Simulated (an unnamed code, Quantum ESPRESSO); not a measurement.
## ZrO2 [001], tetragonal: pulling along c

The c axis is held at a set length while the cell relaxes sideways. How do the lateral strain and the stress follow? The strained cell has c along the load; unstrained it is a = 3.5839 Å, b = 3.5839 Å, c = 5.1760 Å, α = 90.00°, β = 90.00°, γ = 90.00°, with 6 atoms. The symmetry of the cell is held, so distortions that would lower it, which this phase may prefer, aren't tested.

Calculated with Quantum ESPRESSO 7.5, PBEsol, GBRV 1.5 ultrasoft potentials, cutoff 680 eV, Fermi–Dirac smearing 0.02 eV, k-mesh 8×8×6, no spin polarisation, no spin-orbit coupling.

Relaxed positions at 0 %:

```
atom       x       y       z
  Zr  0.0000  0.0000  0.0000
  Zr  0.5000  0.5000  0.5000
   O  0.0000  0.5000  0.2016
   O  0.0000  0.5000  0.7016
   O  0.5000  0.0000  0.2984
   O  0.5000  0.0000  0.7984
```

| ε_c (%) | a (Å) | c (Å) | ε_a (%) | σ (GPa, tension positive) |
| --- | --- | --- | --- | --- |
| −3 | 3.5968 | 5.0207 | 0.361 | −10.35 |
| −2 | 3.5923 | 5.0725 | 0.235 | −6.56 |
| 0 | 3.5839 | 5.1760 | 0.000 | −0.01 |
| 1 | 3.5801 | 5.2278 | −0.104 | 2.80 |
| 2 | 3.5766 | 5.2795 | −0.204 | 5.31 |
| 3 | 3.5731 | 5.3313 | −0.300 | 7.54 |

**Question.** Fit both responses and give the free strain and the stress at −1 %, a row left out above.

Least squares with y = y0 + y1 ε + y2 ε² (ε in %) gives ε_a = 0.002 + (−0.1100) ε + (0.0032) ε² and σ = −0.01 + (2.977) ε + (−0.155) ε² GPa. The linear terms put the ratio of free to applied strain at −0.110 and the Young modulus at 298 GPa.

At −1 % the free strain comes out as 0.115 %. The run itself gives 0.114 %, so the estimate misses by 0.001 %, a rounding's worth.

The stress comes out as −3.14 GPa. The run itself gives −3.12 GPa, so the estimate misses by 0.02 GPa; the fitted rows themselves lie up to 0.02 GPa off the law.

The negative ε² term means that the crystal stiffens in compression and softens in tension.

The same fit over all rows at other levels or in other programs gives the strain ratio = −0.110 with PBEsol (unnamed code) and −0.110 with PBEsol (Quantum ESPRESSO, PseudoDojo).

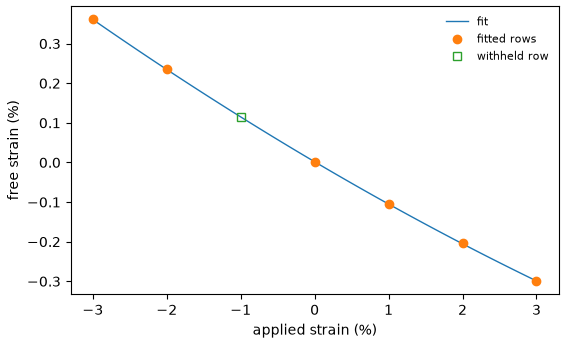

The fitted law, the rows behind it and the withheld row.

Wall times in the study that this comes from, which may hold more runs than are used here (PBEsol, ZrO2, 6 atoms), on shared hosts:

| program | run | k-mesh | cutoff | hardware | runs | wall time |
| --- | --- | --- | --- | --- | --- | --- |
| unnamed code | cell relaxation | 8×8×6 | 600 eV | 4 threads of AMD EPYC 7B13 (Zen 3) | 1 | 13 s |
| unnamed code | cell relaxation and bands | 8×8×6 | 600 eV | 4 threads of AMD EPYC 7B13 (Zen 3) | 5 | 7.1 to 14 s each |
| unnamed code | cell relaxation and bands | 8×8×5 | 600 eV | 4 threads of AMD EPYC 7B13 (Zen 3) | 2 | 9.8 to 11 s each |

[Logs are printed without paths, hosts, clocks, repeated set-up lines and the standing remarks that a program may print on its own settings, such as how far it seeks lower states.]
